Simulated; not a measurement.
## The interstitial F_i (void) in CdS (F-43m) at charge −1

Wanted: the geometry of F_i (void) at charge −1 in CdS (F-43m), and the states that it brings. We take a cell of 54 host atoms with 1 F put in.

Calculated with an electronic-structure code; plane-wave PAW DFT, r2SCAN; relaxation and single points of a defect supercell at fixed charge in a uniform background.

### Step 1. Set-up

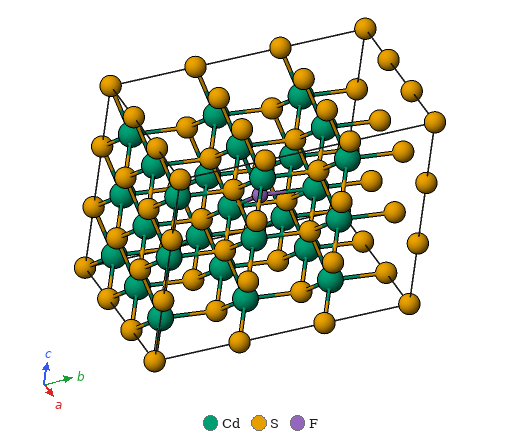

The cell as given, slightly off an axis (cadmium teal, sulfur orange, fluorine purple). Bonds to atoms that aren't drawn are left out. Some periodic images of atoms are drawn too.

The cell holds 55 atoms: 27 Cd, 27 S and 1 F. Its edges and angles: a = 12.471 Å, b = 12.471 Å, c = 12.471 Å, α = 60.0°, β = 60.0°, γ = 60.0°. It derives from CdS (space group F-43m). Nearest the centre at fractional (0.083, 0.750, 0.750): F55 at 0.00 Å, Cd17 at 2.55 Å, Cd13 at 2.55 Å, Cd5 at 2.55 Å, Cd35 at 2.55 Å, S52 at 2.94 Å, S48 at 2.94 Å, S54 at 2.94 Å. The cell carries charge −1.

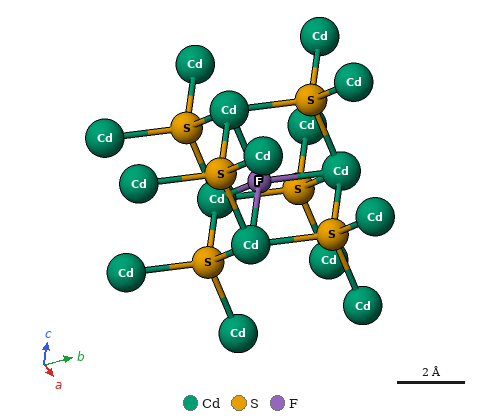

The atoms within 5 Å of the centre.

As a file:

```xyz
55
Lattice="0.0000 8.8180 8.8180 8.8180 0.0000 8.8180 8.8180 8.8180 0.0000" Properties=species:S:1:pos:R:3 pbc="T T T"
Cd    0.0000    0.0000    0.0000
S     4.4090    4.4090    4.4090
Cd    2.9393    2.9393    0.0000
S     7.3484    7.3484    4.4090
Cd    5.8787    5.8787    0.0000
S    10.2877   10.2877    4.4090
Cd    2.9393    0.0000    2.9393
S     7.3484    4.4090    7.3484
Cd    5.8787    2.9393    2.9393
S    10.2877    7.3484    7.3484
Cd    8.8180    5.8787    2.9393
S    13.2270   10.2877    7.3484
Cd    5.8787    0.0000    5.8787
S    10.2877    4.4090   10.2877
Cd    8.8180    2.9393    5.8787
S    13.2270    7.3484   10.2877
Cd   11.7574    5.8787    5.8787
S    16.1664   10.2877   10.2877
Cd    0.0000    2.9393    2.9393
S     4.4090    7.3484    7.3484
Cd    2.9393    5.8787    2.9393
S     7.3484   10.2877    7.3484
Cd    5.8787    8.8180    2.9393
S    10.2877   13.2270    7.3484
Cd    2.9393    2.9393    5.8787
S     7.3484    7.3484   10.2877
Cd    5.8787    5.8787    5.8787
S    10.2877   10.2877   10.2877
Cd    8.8180    8.8180    5.8787
S    13.2270   13.2270   10.2877
Cd    5.8787    2.9393    8.8180
S    10.2877    7.3484   13.2270
Cd    8.8180    5.8787    8.8180
S    13.2270   10.2877   13.2270
Cd   11.7574    8.8180    8.8180
S    16.1664   13.2270   13.2270
Cd    0.0000    5.8787    5.8787
S     4.4090   10.2877   10.2877
Cd    2.9393    8.8180    5.8787
S     7.3484   13.2270   10.2877
Cd    5.8787   11.7574    5.8787
S    10.2877   16.1664   10.2877
Cd    2.9393    5.8787    8.8180
S     7.3484   10.2877   13.2270
Cd    5.8787    8.8180    8.8180
S    10.2877   13.2270   13.2270
Cd    8.8180   11.7574    8.8180
S    13.2270   16.1664   13.2270
Cd    5.8787    5.8787   11.7574
S    10.2877   10.2877   16.1664
Cd    8.8180    8.8180   11.7574
S    13.2270   13.2270   16.1664
Cd   11.7574   11.7574   11.7574
S    16.1664   16.1664   16.1664
F    13.2270    7.3484    7.3484
```

The host's dielectric constants go in as inputs: 6.49 for the electrons alone, 10.34 with the ions, computed on the host (DFPT, PBEsol, on the r2SCAN cell), and a cell off the functional's own equilibrium shifts the ionic part.

The cell's shortest repeat is 12.5 Å.

### Step 2. Geometry, r2SCAN

Each atom starts 0.05 Å or so off its site in a random direction: a symmetric start keeps its symmetry, and would miss off-centre moves and Jahn–Teller distortions. Forces are taken at one point at (¼, ¼, ¼). The cell holds 1 electron more than the neutral one, with a uniform background that keeps it neutral on the whole.

qm1.relax/input.yaml reads:

```yaml
crystal:
  lattice:
    - [0.0, 2.93934313, 2.93934313]
    - [2.93934313, 0.0, 2.93934313]
    - [2.93934313, 2.93934313, 0.0]
  atoms:
    - { symbol: Cd, position: [0.0, 0.0, 0.0] }
    - { symbol: S, position: [0.75, 0.75, 0.75] }
  supercell: [3, 3, 3]
  defects: [{ interstitial: { symbol: F, position: [0.083333, 0.75, 0.75] } }]
total_charge: -1
basis:
  ecutwfc: 500
  xc_grid: 2
hamiltonian:
  xc: r2scan
  pseudopotentials: { kind: paw, paw: { folder: soft_1 } }
kpoints:
  mp_grid: { grid: [1, 1, 1], shift: [0.25, 0.25, 0.25] }
scf:
  occupations: { method: fixed }
  max_iter: 100
output:
  forces: true
  charged_corrections: { epsilon: 6.49, static_epsilon: 10.34 }
relax:
  f_tol: 0.02
  max_steps: 80
  random_displacement: { amplitude: 0.05, seed: 6582 }
checkpoint:
  write: "../qm1.relax.run"
  compress: false
  write_wavefunctions: true
  write_every: 100000
```

Started as:

```
$ dft run input.yaml --threads 4 --pin off --max-ram 15073MiB --backend cpu --events-out ev --progress --plain --runs-dir out
```

Numbers of over 12 decimals in the logs are rounded to 6 here.

Log:

```text
[... repeated set-up lines and file paths are left out, and long positions are rounded to six places ...]
Engine: dft, aarch64-unknown-linux-gnu
Pseudopotentials: kind: paw
Pseudopotential: Cd, paw, valence charge 20, recommended cutoff 500 eV (meta_gga), soft_1/Cd.paw
Pseudopotential: S, paw, valence charge 6, recommended cutoff 500 eV (meta_gga), soft_1/S.paw
Pseudopotential: F, paw, valence charge 7, recommended cutoff 500 eV (meta_gga), soft_1/F.paw
Functional definition: r2SCAN
  parameter k0 = 0.174
  parameter k1 = 0.065
  parameter a1 = 4.9479
  exchange = r2scan_x(k0 = k0, k1 = k1, a1 = a1)
  correlation = r2scan_c
Crystal: 55 atoms, lattice volume = 1371.338 Å³
Basis set: ecut = 500 eV, 34717 PW (Γ), exchange–correlation on 192×192×192 points (8 copies of the dense FFT grid, shifted against one another)
Bands: 426, of which v1, the nominal top of the filled ones, is band 355 counted from 1 (354 counted from 0)
Symmetry: 1 space group operations
k-points: 1
Non-local potential: Cd, projectors of the file, l = 0: 3, l = 1: 2, l = 2: 2, l = 3: 1
Non-local potential: S, projectors of the file, l = 0: 2, l = 1: 2, l = 2: 1
Non-local potential: F, projectors of the file, l = 0: 2, l = 1: 2, l = 2: 1
PAW form: soft (Blöchl's): semilocal exchange-correlation on the pseudo side does not see the compensation charge
PAW frozen core: Cd, regenerated for the run's functional (the file was generated under x = pbe(κ = 0.804, μ = 0.219515), c = pbe(β = 0.066725))
PAW frozen core: S, regenerated for the run's functional (the file was generated under x = pbe(κ = 0.804, μ = 0.219515), c = pbe(β = 0.066725))
PAW frozen core: F, regenerated for the run's functional (the file was generated under x = pbe(κ = 0.804, μ = 0.219515), c = pbe(β = 0.066725))
PAW one-centre angular grid: Cd, 590 points (default); XC on 160 Gauss nodes
PAW one-centre angular grid: S, 302 points (default); XC on 160 Gauss nodes
PAW one-centre angular grid: F, 302 points (default); XC on 160 Gauss nodes
Initial density: superposition of atomic densities (chi_scale 0.1, normalization cell, long waves kept (reshape's long-wave potential 0.67 eV rms))
Initial wavefunctions: pseudopotential atomic-orbital guess
Functional: x = r2scan, c = r2scan; τ floored in thin density (d = 2e-4 eV/Å³)
SCF iter   1: F=—  HF=-248585.911561 eV  |F-HF|=—  |Δ(HF+E_count)|=         —  Δρ=1.28e-1  dr2=4.44e2  dr2_τ=7.70e0  ethr=3.10e-3  ⟨swp⟩=5.0  Hψ=1236  notcnv=0  defer=66
preconditioner: auto → Resta (q_TF=auto, 2.445 Å⁻¹)  ε∞=4.3  [insulator: Δε(μ)=0.035 eV  Ē_g=12.309 eV  n_scr=330 (ndim 8)  ℏωp=22.3 eV  f_vac=0.080  ε∞_Penn≈4.3]
SCF iter   2: F=—  HF=-248566.630214 eV  |F-HF|=—  |Δ(HF+E_count)|=    1.93e1  Δρ=8.76e-2  dr2=7.28e1  dr2_τ=9.74e0  ethr=3.10e-3  ⟨swp⟩=4.0  Hψ=1711  notcnv=0  defer=68
SCF iter   3: F=—  HF=-248548.034962 eV  |F-HF|=—  |Δ(HF+E_count)|=    1.86e1  Δρ=4.14e-2  dr2=2.12e1  dr2_τ=7.26e-1  ethr=3.10e-3  ⟨swp⟩=4.0  Hψ=989  notcnv=0  defer=67
SCF iter   4: F=—  HF=-248542.317595 eV  |F-HF|=—  |Δ(HF+E_count)|=    5.72e0  Δρ=7.83e-3  dr2=7.28e-1  dr2_τ=3.02e-2  ethr=2.98e-3  ⟨swp⟩=3.0  Hψ=797  notcnv=0  defer=66
SCF iter   5: F=—  HF=-248542.577081 eV  |F-HF|=—  |Δ(HF+E_count)|=   2.59e-1  Δρ=8.79e-3  dr2=9.65e-1  dr2_τ=4.23e-2  ethr=1.02e-4  ⟨swp⟩=3.0  Hψ=726  notcnv=0  defer=69
SCF iter   6: F=—  HF=-248542.320651 eV  |F-HF|=—  |Δ(HF+E_count)|=   2.56e-1  Δρ=7.30e-4  dr2=2.03e-2  dr2_τ=4.47e-4  ethr=1.02e-4  ⟨swp⟩=2.0  Hψ=723  notcnv=0  defer=69
SCF iter   7: F=—  HF=-248542.319668 eV  |F-HF|=—  |Δ(HF+E_count)|=   9.84e-4  Δρ=2.69e-4  dr2=2.46e-3  dr2_τ=5.99e-5  ethr=2.85e-6  ⟨swp⟩=3.0  Hψ=614  notcnv=0  defer=69
SCF iter   8: F=—  HF=-248542.318664 eV  |F-HF|=—  |Δ(HF+E_count)|=   1.00e-3  Δρ=1.78e-4  dr2=9.90e-4  dr2_τ=2.47e-5  ethr=3.46e-7  ⟨swp⟩=2.0  Hψ=694  notcnv=0  defer=69
SCF iter   9: F=—  HF=-248542.318462 eV  |F-HF|=—  |Δ(HF+E_count)|=   2.02e-4  Δρ=7.22e-5  dr2=1.95e-4  dr2_τ=3.44e-6  ethr=1.39e-7  ⟨swp⟩=2.0  Hψ=611  notcnv=0  defer=69
SCF iter  10: F=-248542.318410 eV  HF=-248542.318410 eV  |F-HF|=5.34e-8  |Δ(HF+E_count)|=   5.22e-5  Δρ=1.18e-5  dr2=2.78e-6  dr2_τ=1.93e-7  ethr=1.41e-9  ⟨swp⟩=4.0  Hψ=1654  notcnv=0
SCF 1 converged in 10 iterations: F = -248542.318410 eV  dr2 = 2.78e-6
  greatest PAW one-centre occupation: 1.002 electrons in one spin orbital (limit 2), on the Cd atom at site 2 (counted from 0), in its partial waves of l = 0
relax step   1: F+E_penalty+E_count = -248542.31841012 eV  Δ(F+E_penalty+E_count) = +0.000e0 eV  max|allowed force component| = 1.223e0 eV/Å  Δτ_max = 0.0000 Å  (10 SCF iters, dr2 threshold 1.00e-5 eV, accepted)
[... the SCF cycles and remarks between the steps are left out from here to the last step ...]
relax step   2: F+E_penalty+E_count = -248543.25732539 eV  Δ(F+E_penalty+E_count) = -9.389e-1 eV  max|allowed force component| = 5.949e-1 eV/Å  Δτ_max = 0.1949 Å  (6 SCF iters, dr2 threshold 9.35e-5 eV, accepted)
relax step   3: F+E_penalty+E_count = -248543.36322206 eV  Δ(F+E_penalty+E_count) = -1.059e-1 eV  max|allowed force component| = 3.931e-2 eV/Å  Δτ_max = 0.0660 Å  (6 SCF iters, dr2 threshold 2.21e-5 eV, accepted)
relax step   4: F+E_penalty+E_count = -248543.36258324 eV  Δ(F+E_penalty+E_count) = +6.388e-4 eV  max|allowed force component| = 4.655e-2 eV/Å  Δτ_max = 0.0210 Å  (8 SCF iters, rejected (line search))
SCF iter   1: F=—  HF=-248543.275249 eV  |F-HF|=—  |Δ(HF+E_count)|=         —  Δρ=7.95e-4  dr2=5.83e-3  dr2_τ=1.64e-1  ethr=6.61e-6  ⟨swp⟩=5.0  Hψ=1050  notcnv=0  defer=69
SCF iter   2: F=—  HF=-248543.365315 eV  |F-HF|=—  |Δ(HF+E_count)|=   9.01e-2  Δρ=3.40e-4  dr2=9.92e-4  dr2_τ=1.36e-4  ethr=8.21e-7  ⟨swp⟩=3.0  Hψ=907  notcnv=0  defer=69
SCF iter   3: F=—  HF=-248543.365425 eV  |F-HF|=—  |Δ(HF+E_count)|=   1.10e-4  Δρ=1.90e-4  dr2=3.67e-4  dr2_τ=2.97e-5  ethr=1.40e-7  ⟨swp⟩=2.0  Hψ=672  notcnv=0  defer=69
SCF iter   4: F=—  HF=-248543.365415 eV  |F-HF|=—  |Δ(HF+E_count)|=   9.96e-6  Δρ=2.97e-5  dr2=1.71e-5  dr2_τ=5.90e-7  ethr=5.17e-8  ⟨swp⟩=2.0  Hψ=715  notcnv=0  defer=62
SCF iter   5: F=—  HF=-248543.364604 eV  |F-HF|=—  |Δ(HF+E_count)|=   8.12e-4  Δρ=1.44e-5  dr2=2.67e-6  dr2_τ=1.19e-7  ethr=2.41e-9  ⟨swp⟩=2.0  Hψ=611  notcnv=0  defer=62
SCF iter   6: F=—  HF=-248543.364604 eV  |F-HF|=—  |Δ(HF+E_count)|=   1.88e-7  Δρ=9.95e-6  dr2=9.22e-7  dr2_τ=6.07e-8  ethr=3.76e-10  ⟨swp⟩=3.0  Hψ=614  notcnv=0  defer=62
SCF iter   7: F=-248543.364604 eV  HF=-248543.364604 eV  |F-HF|=3.09e-9  |Δ(HF+E_count)|=   1.44e-7  Δρ=1.66e-6  dr2=4.55e-8  dr2_τ=1.83e-9  ethr=1.41e-11  ⟨swp⟩=3.0  Hψ=1503  notcnv=0
SCF 5 converged in 7 iterations: F = -248543.364604 eV  dr2 = 4.55e-8
relax step   5: F+E_penalty+E_count = -248543.36460376 eV  Δ(F+E_penalty+E_count) = -1.382e-3 eV  max|allowed force component| = 1.266e-2 eV/Å  Δτ_max = 0.0105 Å  (7 SCF iters, accepted)
NSCF: frozen V_eff on 1 k-points
the band table was solved once a step of the walk had ended and its energy, with any forces and stress, was formed, with the checks that follow a solve (1729 applications of the Hamiltonian). They found nothing against the state; [...]
iter 1 solved again at ethr=6.52e-12 eV; its pass at ethr=3.10e-3 eV (dr2=4.63e-8 eV) is discarded
SCF iter   1: F=—  HF=-248543.364604 eV  |F-HF|=—  |Δ(HF+E_count)|=         —  Δρ=1.66e-6  dr2=4.56e-8  dr2_τ=1.83e-9  ethr=6.52e-12  ⟨swp⟩=1.0  Hψ=1182  notcnv=0
SCF iter   2: F=-248543.364604 eV  HF=-248543.364604 eV  |F-HF|=5.91e-9  |Δ(HF+E_count)|=   5.70e-9  Δρ=8.86e-7  dr2=1.75e-8  dr2_τ=3.87e-10  ethr=6.42e-12  ⟨swp⟩=4.0  Hψ=1035  notcnv=0
SCF 6 converged in 2 iterations: F = -248543.364604 eV  dr2 = 1.75e-8
NSCF: frozen V_eff on 1 k-points
the band table was solved once a step of the walk had ended and its energy, with any forces and stress, was formed, with the checks that follow a solve (1198 applications of the Hamiltonian). They found nothing against the state; [...]
SCF converged after 2 iterations
Free energy (F): -248543.364604 eV
Harris-Foulkes:  -248543.364604 eV  (|F-HF|=5.91e-9)
Internal energy: -248543.364604 eV  (E = F + TS)
E sigma→0 (E₀):  -248543.364604 eV
Fermi energy:    6.359002 eV
--- Per-component energies (eV) ---
  E_band       = -14567.997090
  E_kinetic    = 14954.687498
  E_local      = -111039.276219  (includes V_loc(G=0)·N_el)
  E_nonlocal   = 4299.370334
  E_hartree    = 50534.096418
  E_xc         = -6362.518064
  E_vxc        = -8374.302236  (∫ρ·V_xc dr)
  E_paw        = -128162.467249  (= ΣΔE_a)
  E_vpaw       = -15999.830936  (= ΣTr[D̂ρ^β])
  E_aug_tail   = 0.000608  (compensation charges beyond the density's cutoff)
  E_vtau       = 523.160173  (kinetic-family band-sum trace: ∫τ·v_τ [+ j·A + Jᵃ·Aᵃ] dr)
  E_ewald      = -72749.014190
  E_core_change = -18.243741  (= ΣΔE_core)
  E_smearing   = -0.000000  (= −TS)
  E_closure    = 0.000000  (closes the sum)
  E_deformation_potential = -12.549161  (in the stress; not in F)
  Σ components = -248543.364604   (vs F -248543.364604, Δ=0.00e0)
--- Forces (eV/Å), atoms counted from 1 ---
  atom   1  Cd     0.00357043     0.00283978     0.00189282
  atom   2  S     -0.00330961    -0.00473183    -0.00578610
  [... 2 atoms left out ...]
  atom   5  Cd    -0.00115577     0.00384314    -0.00058270
  [... 4 atoms left out ...]
  atom  10  S     -0.00527180    -0.00921494    -0.00101103
  [... 1 atom left out ...]
  atom  12  S      0.00327828    -0.00005204     0.00318819
  atom  13  Cd    -0.00409376     0.00601745     0.00037468
  [... 3 atoms left out ...]
  atom  17  Cd     0.00191015     0.01076830     0.00461843
  [... 17 atoms left out ...]
  atom  35  Cd     0.00239689     0.00295121    -0.00333435
  [... 12 atoms left out ...]
  atom  48  S      0.00093112    -0.00781016    -0.00805159
  [... 3 atoms left out ...]
  atom  52  S     -0.00149859    -0.00976621    -0.00318466
  [... 1 atom left out ...]
  atom  54  S      0.00221254    -0.00638850     0.00054802
  atom  55  F      0.01012598     0.01248338    -0.00749621
  max |Σ_I F_I| component: 3.96e-3 eV/Å
--- Charged-cell corrections in eV (Makov–Payne, q = -1.000 e, ε = 10.340) ---
  F (periodic)     = -248543.364604  (uncorrected; the corrections below are reported, never added to it)
  E_corr1          = +0.181020  (monopole, q²α_M/2εL)
  F Makov-Payne    = -248543.183584  (F + E_corr1; no measured alignment; for a localised charge, not one spread in a band: unchecked)
  no potential alignment in this run, which stands beside a crystal: run the host's input off dft write-host-input, and read the two finished runs by dft place-levels (neither reads a slab, a wire or a sheet, whose cell leaves a vacuum)
--- Band table (eV) ---
  k-point 0: bands = ["-97.7691", "-97.7689", "-97.7688", "-97.7688", [... 418 left out ...] "14.0318", "14.0654", "14.1387", "14.1404"]
--- Relaxed structure (5 steps of the walk, 4 accepted, 0 SCFs on fresh bases) ---
  F+E_penalty+E_count = -248543.36460376 eV   max|allowed force component| = 1.266e-2 eV/Å
  atoms:
    - { symbol: Cd, position: [-6.699144836853481e-5, 0.000427, 0.000594] }
    - { symbol: S, position: [0.249255, 0.250154, 0.250385] }
    [... 2 atoms left out ...]
    - { symbol: Cd, position: [0.005924, -0.018106, 0.671979] }
    [... 4 atoms left out ...]
    - { symbol: S, position: [0.257794, 0.575857, 0.576507] }
    [... 1 atom left out ...]
    - { symbol: S, position: [0.256821, 0.575943, 0.922896] }
    - { symbol: Cd, position: [0.005830, 0.671833, -0.017977] }
    [... 3 atoms left out ...]
    - { symbol: Cd, position: [0.006417, 0.672347, 0.672266] }
    [... 17 atoms left out ...]
    - { symbol: Cd, position: [0.316363, 0.671509, 0.671842] }
    [... 12 atoms left out ...]
    - { symbol: S, position: [0.910464, 0.576117, 0.923593] }
    [... 3 atoms left out ...]
    - { symbol: S, position: [0.910316, 0.923559, 0.576337] }
    [... 1 atom left out ...]
    - { symbol: S, position: [0.910272, 0.922609, 0.923001] }
    - { symbol: F, position: [0.083642, 0.749439, 0.749019] }
```

It took 5.2 min on 4 threads of Arm Neoverse V1, shared host; peak memory 4.6 GiB; 20 min of CPU time.

The steps of the relaxation:

```csv
step,energy less that of the first step (eV),largest force component (eV/Å)
1,0.0000,1.2233
2,-0.9389,0.5949
3,-1.0448,0.0393
4,-1.0442,0.0465
5,-1.0462,0.0127
```

Relaxation step 4 was tried and not accepted.

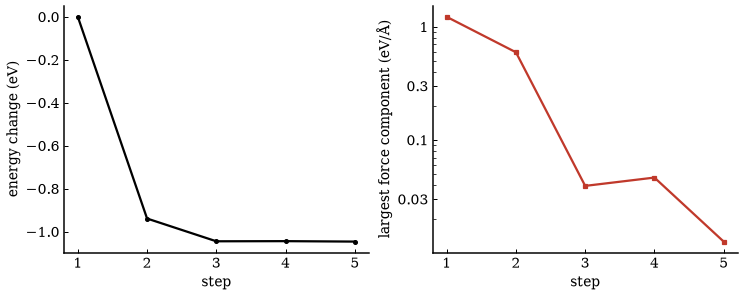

Energy and largest force along the relaxation.

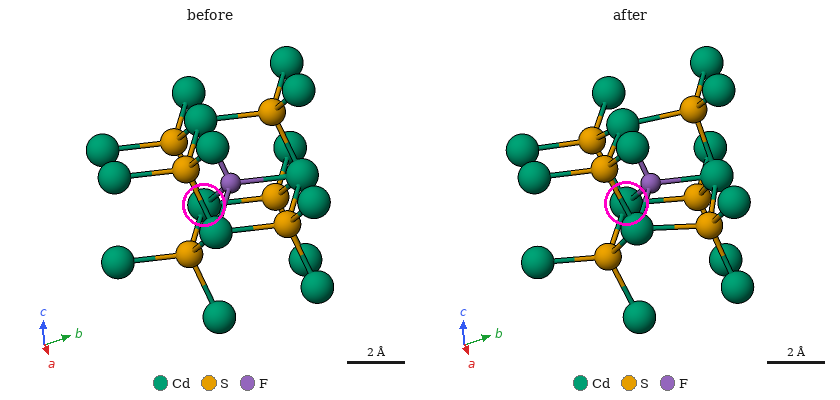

Before and after: the atoms that start within 5 Å of the centre. Cd17, which moves most, is ringed if it is among them.

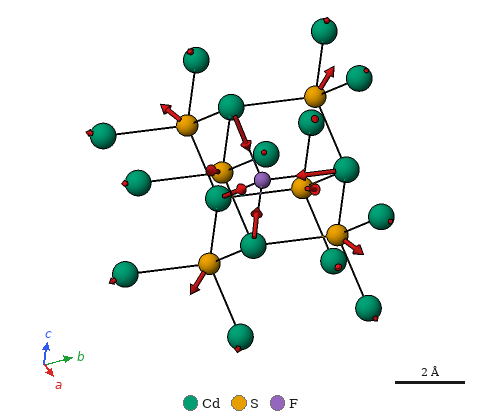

Displacements in the relaxation from the typed sites near the centre, exaggerated, the mean shift taken out; the longest in the cell stands for 0.19 Å.

The atoms that moved most (Å, from the sites as typed, ahead of the random displacement, the mean shift of all atoms taken out):

```csv
atom,dx,dy,dz,length
Cd17,0.108,0.106,0.109,0.187
Cd13,-0.105,-0.107,0.099,0.179
Cd5,-0.105,0.100,-0.105,0.179
Cd35,0.097,-0.103,-0.105,0.176
S10,-0.118,0.009,0.005,0.118
S52,0.007,-0.117,0.007,0.118
S48,0.006,0.007,-0.116,0.117
S54,0.117,0.000,-0.002,0.117
```

The largest force component ends at 0.0127 eV/Å, within the tolerance of 0.02 eV/Å. The energy fell by 1.05 eV, counted from the randomly displaced start.

Neighbours of F55 at the end:

```csv
atom,distance (Å)
Cd17,2.353
Cd5,2.367
Cd35,2.370
Cd13,2.372
S52,3.051
S10,3.052
S16,3.054
S48,3.056
S12,3.060
S54,3.061
```

[end of part 1 of 2]

[Logs are printed without paths, hosts, clocks, repeated set-up lines and the standing remarks that a program may print on its own settings, such as how far it seeks lower states.]

[Hosts, paths, dates, database ids (printed as entryN), source tags and the programs' standing remarks are cut or masked in the printed files.]

[A defect's name tells the site on which it was built; relaxed atoms can leave that site.]

[For some hosts the program warned that the k-mesh of the response run may be too coarse for force constants and the static dielectric constant; such warnings are not shown here.]
